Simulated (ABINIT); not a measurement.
## TiO2 (Rutile): a self-consistent loop beyond G0W0, cycle by cycle

Aim: iterate the self-energy on TiO2 (Rutile) and follow the gap from cycle to cycle.

Program: ABINIT 10.8.3. Level of theory: PBE and many-body steps on it, plane waves. Results are calculated unless marked as measured.

**What was measured.**

- Gap 3.05 eV: band gap; bulk crystal (literature experimental value) (quoted in “Hydrogen related defects in titanium dioxide at the interface to palladium”, 2021, arxiv:2112.05953).

- Gap 3.03 eV: experimental band gap, quoted; bulk crystal (quoted in “Polaron-induced phonon localization and stiffening in rutile TiO2”, 2016, arxiv:1612.05679).

- Gap 3.09 ± 0.06 eV: optical gap from Tauc plot assuming indirect allowed transition; UV/vis diffuse reflectance, Kubelka-Munk and Tauc analysis; film (30 nm ALD shell on quartz particles, grown at 200 C, annealed in air at 500 C; rutile-rich with some anatase) on SiO2 (quartz particles) (“Defect-Mediated Crystallization of the Particulate TiO2 Photocatalyst Grown by Atomic Layer Deposition”, 2024, pmc:11726664).

- Gap 3.28 eV: optical bandgap after anatase to rutile transformation; spectroscopic ellipsometry; film (polycrystalline sol-gel film on Si(100), annealed at high temperature below 800 °C) (“Photocatalytic Performance of Sol-Gel Prepared TiO2 Thin Films Annealed at Various Temperatures”, 2023, pmc:10419699).

Report form: the programs' logs are mostly left out.

### 1. The starting structure

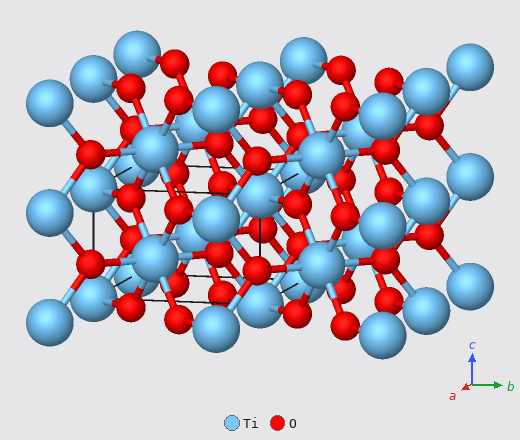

The cell as given, slightly off an axis (titanium blue, oxygen red). 2×2×2 cells are drawn. Some periodic images of atoms are drawn too.

As a file:

```cif
data_structure
_symmetry_space_group_name_H-M 'P4_2/mnm'
_symmetry_Int_Tables_number 136
_cell_length_a 4.5922
_cell_length_b 4.5922
_cell_length_c 2.9574
_cell_angle_alpha 90.000
_cell_angle_beta 90.000
_cell_angle_gamma 90.000
_cell_volume 62.37
loop_
_atom_site_label
_atom_site_type_symbol
_atom_site_symmetry_multiplicity
_atom_site_Wyckoff_symbol
_atom_site_fract_x
_atom_site_fract_y
_atom_site_fract_z
_atom_site_occupancy
Ti1 Ti 2 a 0.00000 0.00000 0.00000 1
O1 O 4 f 0.30496 0.30496 0.00000 1
```

The cell and positions come from the Crystallography Open Database and are kept as given unless a step says otherwise.

### 2. Empty states on the mesh, 4×4×4 mesh, 100 bands

This step: ABINIT 10.8.3; DFT, PBE, plane waves, norm-conserving pseudopotentials.

The sums over transitions need many empty states on a uniform mesh; this step solves for them.

File run.abi:

```
acell 3*1.0 Angstrom
rprim 
  4.592200000000 0.000000000000 0.000000000000
  0.000000000000 4.592200000000 0.000000000000
  0.000000000000 0.000000000000 2.957400000000
ntypat 2
znucl 22 8
natom 6
typat 1 1 2 2 2 2
xred 
  0.000000000000 0.000000000000 0.000000000000
  0.500000000000 0.500000000000 0.500000000000
  0.304960000000 0.304960000000 0.000000000000
  0.195040000000 0.804960000000 0.500000000000
  0.695040000000 0.695040000000 0.000000000000
  0.804960000000 0.195040000000 0.500000000000
pp_dirpath "pseudos"
pseudos "Ti.upf, O.upf"
ecut 38
ngkpt 4 4 4
nshiftk 1
shiftk 0 0 0
kptopt 1
chksymbreak 0
iscf -2
irdden 1
istwfk *1
nband 100
nbdbuf 8
tolwfr 1e-09
nstep 60
prtvol 0
indata_prefix "in"
outdata_prefix "out"
tmpdata_prefix "tmp"
```

Started as:

```bash
$ OMP_NUM_THREADS=1 mpirun -n 4 abinit run.abi > log
```

Elapsed: 61 s, on 4 MPI ranks of Arm Neoverse V1, shared host; peak memory 0.4 GiB; 4 min of CPU time.

This step gave:

```yaml
gap: 1.917 eV
k_of_the_valence_top: 0, 0, 0
k_of_the_conduction_bottom: 0, 0, 0
least_direct_gap: 1.917 eV
k_points_computed: 18
lowest_point_of_the_top_converged_band_above_the_valence_top: 50.2096 eV
```

On this mesh the gap is 1.917 eV.

The density comes from a self-consistent run that is not shown.

### 3. Screening, 4×4×4 mesh, 92 bands, screening to 103.4 eV

The RPA dielectric matrix is built and inverted for each q.

This step: RPA screening on PBE, plane waves, norm-conserving pseudopotentials.

Changes to run.abi since step 2:

```diff
@@ -24,10 +24,11 @@
 chksymbreak 0
-iscf -2
-irdden 1
 istwfk *1
-nband 100
-nbdbuf 8
-tolwfr 1e-09
-nstep 60
-prtvol 0
+occopt 1
+irdwfk 1
+optdriver 3
+nband 92
+ecuteps 3.8
+inclvkb 2
+awtr 1
+symchi 1
 indata_prefix "in"
```

Wall time 2.6 min (4 MPI ranks); peak memory 1.7 GiB; 10 min of CPU time.

This step gave:

* ε∞ with local fields, on this mesh, along the program's q direction: 8.610
* the same without local fields: 8.952
* plasma frequency: 32.58 eV
* plane waves in the screening matrix: 145

Local fields lower ε∞ by 4 %. On a Γ-centred mesh this coarse the value itself is usually too large, while a short band sum pulls it down.

### 4. G0W0

The self-energy is evaluated for the states that the input lists, and the levels follow from it, in one-shot runs by the linearised quasiparticle equation.

This step: G0W0 on PBE, plane waves, norm-conserving pseudopotentials.

Changes to run.abi since step 3:

```diff
@@ -27,8 +27,15 @@
 irdwfk 1
-optdriver 3
+optdriver 4
 nband 92
+gwcalctyp 0
+ecutsigx 38
+symsigma 1
+nkptgw 1
+kptgw 
+  0.0000000000 0.0000000000 0.0000000000
+bdgw 
+  22 26
 ecuteps 3.8
-inclvkb 2
-awtr 1
-symchi 1
+irdscr 1
+ppmodel 1
 indata_prefix "in"
```

Run time: 5.9 s. Hardware: 4 MPI ranks; peak memory 1.1 GiB.

Numbers from this step:

```
G0W0 gap on the points computed              : 3.385 eV
starting gap on the mesh                     : 1.917 eV
k of the valence top                         : 0, 0, 0
k of the conduction bottom                   : 0, 0, 0
Z at the valence top                         : 0.767
Z at the conduction bottom                   : 0.782
least direct G0W0 gap on the computed points : 3.385 eV
```

The gap on the mesh goes from 1.92 eV to 3.38 eV, a correction of +1.47 eV.

### 5. evGW0, cycle 1

This step: evGW0 on PBE, plane waves, norm-conserving pseudopotentials.

Changes to run.abi since step 4:

```diff
@@ -29,10 +29,44 @@
 nband 92
-gwcalctyp 0
+gwcalctyp 10
 ecutsigx 38
 symsigma 1
-nkptgw 1
+nkptgw 18
 kptgw 
   0.0000000000 0.0000000000 0.0000000000
+  0.2500000000 0.0000000000 0.0000000000
+  0.5000000000 0.0000000000 0.0000000000
+  0.2500000000 0.2500000000 0.0000000000
+  0.5000000000 0.2500000000 0.0000000000
+  0.5000000000 0.5000000000 0.0000000000
+  0.0000000000 0.0000000000 0.2500000000
+  0.2500000000 0.0000000000 0.2500000000
+  0.5000000000 0.0000000000 0.2500000000
+  0.2500000000 0.2500000000 0.2500000000
+  0.5000000000 0.2500000000 0.2500000000
+  0.5000000000 0.5000000000 0.2500000000
+  0.0000000000 0.0000000000 0.5000000000
+  0.2500000000 0.0000000000 0.5000000000
+  0.5000000000 0.0000000000 0.5000000000
+  0.2500000000 0.2500000000 0.5000000000
+  0.5000000000 0.2500000000 0.5000000000
+  0.5000000000 0.5000000000 0.5000000000
 bdgw 
-  22 26
+  13 30
+  13 30
+  13 30
+  13 30
+  13 30
+  13 30
+  13 30
+  13 30
+  13 30
+  13 30
+  13 30
+  13 30
+  13 30
+  13 30
+  13 30
+  13 30
+  13 30
+  13 30
 ecuteps 3.8
```

Elapsed: 5.9 min, on 4 MPI ranks; peak memory 2.6 GiB.

This step gave:

| Quantity | Value |
| --- | --- |
| quasiparticle gap on the mesh | 3.668 eV |
| gap of the density functional on the mesh | 1.917 eV |
| k of the valence top | 0, 0, 0 |
| k of the conduction bottom | 0.5, 0, 0.5 |
| Z at the valence top | 0.767 |
| Z at the conduction bottom | 0.782 |
| least direct quasiparticle gap on the computed points | 3.784 eV |

Against G0W0 in ABINIT (4×4×4 mesh, 92 bands, screening to 103.4 eV, Godby-Needs plasmon pole), the gap moves by +0.283 eV. This first cycle still uses the starting levels; it takes the full correction, at all points of the mesh, and its linearised value is 3.301 eV, which differs from the one-shot value, so the two runs differ in points or set-up as well.

### 6. evGW0, cycle 2

The corrected levels of the last cycle go back in.

Changes to run.abi since step 5:

```diff
@@ -74,2 +74,3 @@
 ppmodel 1
+irdqps 1
 indata_prefix "in"
```

It took 5.9 min on 4 MPI ranks; peak memory 2.6 GiB.

This step gave:

| Property | Result |
| --- | --- |
| quasiparticle gap on the mesh | 3.611 eV |
| gap of the density functional on the mesh | 1.917 eV |
| k of the valence top | 0, 0, 0 |
| k of the conduction bottom | 0.5, 0, 0.5 |
| least direct quasiparticle gap on the computed points | 3.653 eV |

Against the cycle before, the gap moves by −0.057 eV.

### 7. evGW0, cycle 3

run.abi is that of step 6.

It took 5.9 min on 4 MPI ranks; peak memory 2.6 GiB.

Numbers from this step:

| Item | Value |
| --- | --- |
| quasiparticle gap on the mesh | 3.600 eV |
| gap of the density functional on the mesh | 1.917 eV |
| k of the valence top | 0, 0, 0 |
| k of the conduction bottom | 0.5, 0, 0.5 |
| least direct quasiparticle gap on the computed points | 3.657 eV |

Against the cycle before, the gap moves by −0.011 eV.

### 8. evGW0, cycle 4

run.abi is that of step 7.

Wall time 5.9 min (4 MPI ranks); peak memory 2.6 GiB.

This step gave:

- quasiparticle gap on the mesh: 3.605 eV
- gap of the density functional on the mesh: 1.917 eV
- k of the valence top: 0, 0, 0
- k of the conduction bottom: 0.5, 0, 0.5
- least direct quasiparticle gap on the computed points: 3.659 eV

Against the cycle before, the gap moves by +0.005 eV.

### 9. Screening, 4×4×4 mesh, 92 bands, screening to 103.4 eV

This step: RPA screening on PBE, plane waves, norm-conserving pseudopotentials.

File run.abi:

```
acell 3*1.0 Angstrom
rprim 
  4.592200000000 0.000000000000 0.000000000000
  0.000000000000 4.592200000000 0.000000000000
  0.000000000000 0.000000000000 2.957400000000
ntypat 2
znucl 22 8
natom 6
typat 1 1 2 2 2 2
xred 
  0.000000000000 0.000000000000 0.000000000000
  0.500000000000 0.500000000000 0.500000000000
  0.304960000000 0.304960000000 0.000000000000
  0.195040000000 0.804960000000 0.500000000000
  0.695040000000 0.695040000000 0.000000000000
  0.804960000000 0.195040000000 0.500000000000
pp_dirpath "pseudos"
pseudos "Ti.upf, O.upf"
ecut 38
ngkpt 4 4 4
nshiftk 1
shiftk 0 0 0
kptopt 1
chksymbreak 0
istwfk *1
occopt 1
irdwfk 1
optdriver 3
nband 92
ecuteps 3.8
inclvkb 2
awtr 1
symchi 1
gwcalctyp 10
mbpt_sciss 1.897 eV
nqptdm 1
qptdm 
  0 0 0
indata_prefix "in"
outdata_prefix "out"
tmpdata_prefix "tmp"
```

The job ended after 31 s (4 MPI ranks; peak memory 1.7 GiB).

Numbers from this step:

```
ε∞ with local fields, on this mesh, along the program's q direction : 6.527
the same without local fields                                       : 6.754
plasma frequency                                                    : 32.58 eV
plane waves in the screening matrix                                 : 145
```

This screening uses the functional's bands under a rigid shift, the mean opening of the cycle before.

### 10. Screening, 4×4×4 mesh, 92 bands, screening to 103.4 eV

This step: RPA screening on PBE from quasiparticle energies, plane waves, norm-conserving pseudopotentials.

Changes to run.abi since step 9:

```diff
@@ -33,7 +33,23 @@
 symchi 1
+irdqps 1
 gwcalctyp 10
-mbpt_sciss 1.897 eV
-nqptdm 1
+nqptdm 17
 qptdm 
-  0 0 0
+  0.2500000000 0.0000000000 0.0000000000
+  0.5000000000 0.0000000000 0.0000000000
+  0.2500000000 0.2500000000 0.0000000000
+  0.5000000000 0.2500000000 0.0000000000
+  0.5000000000 0.5000000000 0.0000000000
+  0.0000000000 0.0000000000 0.2500000000
+  0.2500000000 0.0000000000 0.2500000000
+  0.5000000000 0.0000000000 0.2500000000
+  0.2500000000 0.2500000000 0.2500000000
+  0.5000000000 0.2500000000 0.2500000000
+  0.5000000000 0.5000000000 0.2500000000
+  0.0000000000 0.0000000000 0.5000000000
+  0.2500000000 0.0000000000 0.5000000000
+  0.5000000000 0.0000000000 0.5000000000
+  0.2500000000 0.2500000000 0.5000000000
+  0.5000000000 0.2500000000 0.5000000000
+  0.5000000000 0.5000000000 0.5000000000
 indata_prefix "in"
```

File mrgscr.stdin:

```
2
merged
q0_SCR
out_SCR
1
```

Started as:

```bash
$ OMP_NUM_THREADS=1 mpirun -n 4 abinit run.abi > log; mrgscr < mrgscr.stdin
```

Wall time 2.1 min (4 MPI ranks); peak memory 1.6 GiB.

Numbers from this step:

| Quantity | Value |
| --- | --- |
| plasma frequency | 32.58 eV |
| plane waves in the screening matrix | 145 |

This screening reads the quasiparticle levels of the cycle before.

### 11. evGW, cycle 1

This step: evGW on PBE, plane waves, norm-conserving pseudopotentials.

Changes to run.abi since step 10:

```diff
@@ -27,12 +27,10 @@
 irdwfk 1
-optdriver 3
+optdriver 4
 nband 92
-ecuteps 3.8
-inclvkb 2
-awtr 1
-symchi 1
-irdqps 1
 gwcalctyp 10
-nqptdm 17
-qptdm 
+ecutsigx 38
+symsigma 1
+nkptgw 18
+kptgw 
+  0.0000000000 0.0000000000 0.0000000000
   0.2500000000 0.0000000000 0.0000000000
@@ -54,2 +52,25 @@
   0.5000000000 0.5000000000 0.5000000000
+bdgw 
+  13 30
+  13 30
+  13 30
+  13 30
+  13 30
+  13 30
+  13 30
+  13 30
+  13 30
+  13 30
+  13 30
+  13 30
+  13 30
+  13 30
+  13 30
+  13 30
+  13 30
+  13 30
+ecuteps 3.8
+irdscr 1
+ppmodel 1
+irdqps 1
 indata_prefix "in"
```

Started as:

```bash
$ OMP_NUM_THREADS=1 mpirun -n 4 abinit run.abi > log
```

Elapsed: 5.9 min, on 4 MPI ranks; peak memory 2.6 GiB.

Numbers from this step:

| Property | Result |
| --- | --- |
| quasiparticle gap on the mesh | 4.028 eV |
| gap of the density functional on the mesh | 1.917 eV |
| k of the valence top | 0, 0, 0 |
| k of the conduction bottom | 0.5, 0, 0.5 |
| least direct quasiparticle gap on the computed points | 4.085 eV |

Against G0W0 in ABINIT (4×4×4 mesh, 92 bands, screening to 103.4 eV, Godby-Needs plasmon pole), the gap moves by +0.643 eV.

### 12. Screening, 4×4×4 mesh, 92 bands, screening to 103.4 eV

This step: RPA screening on PBE, plane waves, norm-conserving pseudopotentials.

File run.abi:

```
acell 3*1.0 Angstrom
rprim 
  4.592200000000 0.000000000000 0.000000000000
  0.000000000000 4.592200000000 0.000000000000
  0.000000000000 0.000000000000 2.957400000000
ntypat 2
znucl 22 8
natom 6
typat 1 1 2 2 2 2
xred 
  0.000000000000 0.000000000000 0.000000000000
  0.500000000000 0.500000000000 0.500000000000
  0.304960000000 0.304960000000 0.000000000000
  0.195040000000 0.804960000000 0.500000000000
  0.695040000000 0.695040000000 0.000000000000
  0.804960000000 0.195040000000 0.500000000000
pp_dirpath "pseudos"
pseudos "Ti.upf, O.upf"
ecut 38
ngkpt 4 4 4
nshiftk 1
shiftk 0 0 0
kptopt 1
chksymbreak 0
istwfk *1
occopt 1
irdwfk 1
optdriver 3
nband 92
ecuteps 3.8
inclvkb 2
awtr 1
symchi 1
gwcalctyp 10
mbpt_sciss 2.326 eV
nqptdm 1
qptdm 
  0 0 0
indata_prefix "in"
outdata_prefix "out"
tmpdata_prefix "tmp"
```

It took 31 s on 4 MPI ranks; peak memory 1.7 GiB; 2.1 min of CPU time.

This step gave:

- ε∞ with local fields, on this mesh, along the program's q direction: 6.221
- the same without local fields: 6.434
- plasma frequency: 32.58 eV
- plane waves in the screening matrix: 145

This screening uses the functional's bands under a rigid shift, the mean opening of the cycle before.

### 13. Screening, 4×4×4 mesh, 92 bands, screening to 103.4 eV

This step: RPA screening on PBE from quasiparticle energies, plane waves, norm-conserving pseudopotentials.

Changes to run.abi since step 12:

```diff
@@ -33,7 +33,23 @@
 symchi 1
+irdqps 1
 gwcalctyp 10
-mbpt_sciss 2.326 eV
-nqptdm 1
+nqptdm 17
 qptdm 
-  0 0 0
+  0.2500000000 0.0000000000 0.0000000000
+  0.5000000000 0.0000000000 0.0000000000
+  0.2500000000 0.2500000000 0.0000000000
+  0.5000000000 0.2500000000 0.0000000000
+  0.5000000000 0.5000000000 0.0000000000
+  0.0000000000 0.0000000000 0.2500000000
+  0.2500000000 0.0000000000 0.2500000000
+  0.5000000000 0.0000000000 0.2500000000
+  0.2500000000 0.2500000000 0.2500000000
+  0.5000000000 0.2500000000 0.2500000000
+  0.5000000000 0.5000000000 0.2500000000
+  0.0000000000 0.0000000000 0.5000000000
+  0.2500000000 0.0000000000 0.5000000000
+  0.5000000000 0.0000000000 0.5000000000
+  0.2500000000 0.2500000000 0.5000000000
+  0.5000000000 0.2500000000 0.5000000000
+  0.5000000000 0.5000000000 0.5000000000
 indata_prefix "in"
```

mrgscr.stdin is that of step 10.

Started as:

```bash
$ OMP_NUM_THREADS=1 mpirun -n 4 abinit run.abi > log; mrgscr < mrgscr.stdin
```

Run time: 2.1 min. Hardware: 4 MPI ranks; peak memory 1.6 GiB.

This step gave:

| Item | Value |
| --- | --- |
| plasma frequency | 32.58 eV |
| plane waves in the screening matrix | 145 |

This screening reads the quasiparticle levels of the cycle before.

### 14. evGW, cycle 2

This step: evGW on PBE, plane waves, norm-conserving pseudopotentials.

Changes to run.abi since step 13:

```diff
@@ -27,12 +27,10 @@
 irdwfk 1
-optdriver 3
+optdriver 4
 nband 92
-ecuteps 3.8
-inclvkb 2
-awtr 1
-symchi 1
-irdqps 1
 gwcalctyp 10
-nqptdm 17
-qptdm 
+ecutsigx 38
+symsigma 1
+nkptgw 18
+kptgw 
+  0.0000000000 0.0000000000 0.0000000000
   0.2500000000 0.0000000000 0.0000000000
@@ -54,2 +52,25 @@
   0.5000000000 0.5000000000 0.5000000000
+bdgw 
+  13 30
+  13 30
+  13 30
+  13 30
+  13 30
+  13 30
+  13 30
+  13 30
+  13 30
+  13 30
+  13 30
+  13 30
+  13 30
+  13 30
+  13 30
+  13 30
+  13 30
+  13 30
+ecuteps 3.8
+irdscr 1
+ppmodel 1
+irdqps 1
 indata_prefix "in"
```

Started as:

```bash
$ OMP_NUM_THREADS=1 mpirun -n 4 abinit run.abi > log
```

Wall time 5.9 min (4 MPI ranks); peak memory 2.6 GiB; 24 min of CPU time.

Numbers from this step:

* quasiparticle gap on the mesh: 4.091 eV
* gap of the density functional on the mesh: 1.917 eV
* k of the valence top: 0, 0, 0
* k of the conduction bottom: 0.5, 0, 0.5
* least direct quasiparticle gap on the computed points: 4.145 eV

Against the cycle before, the gap moves by +0.063 eV.

### 15. Screening, 4×4×4 mesh, 92 bands, screening to 103.4 eV

This step: RPA screening on PBE, plane waves, norm-conserving pseudopotentials.

File run.abi:

```
acell 3*1.0 Angstrom
rprim 
  4.592200000000 0.000000000000 0.000000000000
  0.000000000000 4.592200000000 0.000000000000
  0.000000000000 0.000000000000 2.957400000000
ntypat 2
znucl 22 8
natom 6
typat 1 1 2 2 2 2
xred 
  0.000000000000 0.000000000000 0.000000000000
  0.500000000000 0.500000000000 0.500000000000
  0.304960000000 0.304960000000 0.000000000000
  0.195040000000 0.804960000000 0.500000000000
  0.695040000000 0.695040000000 0.000000000000
  0.804960000000 0.195040000000 0.500000000000
pp_dirpath "pseudos"
pseudos "Ti.upf, O.upf"
ecut 38
ngkpt 4 4 4
nshiftk 1
shiftk 0 0 0
kptopt 1
chksymbreak 0
istwfk *1
occopt 1
irdwfk 1
optdriver 3
nband 92
ecuteps 3.8
inclvkb 2
awtr 1
symchi 1
gwcalctyp 10
mbpt_sciss 2.389 eV
nqptdm 1
qptdm 
  0 0 0
indata_prefix "in"
outdata_prefix "out"
tmpdata_prefix "tmp"
```

Run time: 31 s. Hardware: 4 MPI ranks; peak memory 1.7 GiB.

This step gave:

| Quantity | Value |
| --- | --- |
| ε∞ with local fields, on this mesh, along the program's q direction | 6.180 |
| the same without local fields | 6.390 |
| plasma frequency | 32.58 eV |
| plane waves in the screening matrix | 145 |

This screening uses the functional's bands under a rigid shift, the mean opening of the cycle before.

[end of part 1 of 2]

[Paths, hosts, dates, memory and timing lines, banners, echoed tables and standing remarks are left out of the program output.]

[Logs are printed without paths, hosts, clocks, repeated set-up lines and the standing remarks that a program may print on its own settings, such as how far it seeks lower states.]

[Runs of the session that timed out or met a known fault of the program may be left out.]

[Hosts, paths, dates, database ids (printed as entryN), source tags and the programs' standing remarks are cut or masked in the printed files.]

[G0W0 gaps are taken among the corrected bands and points alone; a level outside them can change the order at an edge.]

[Where the unnamed code stands beside ABINIT at settings called matched, ABINIT's density can come from a denser mesh and the files from another edition; pairs whose starting gaps differed by over 0.03 eV were left out, so agreement reads better than it is.]
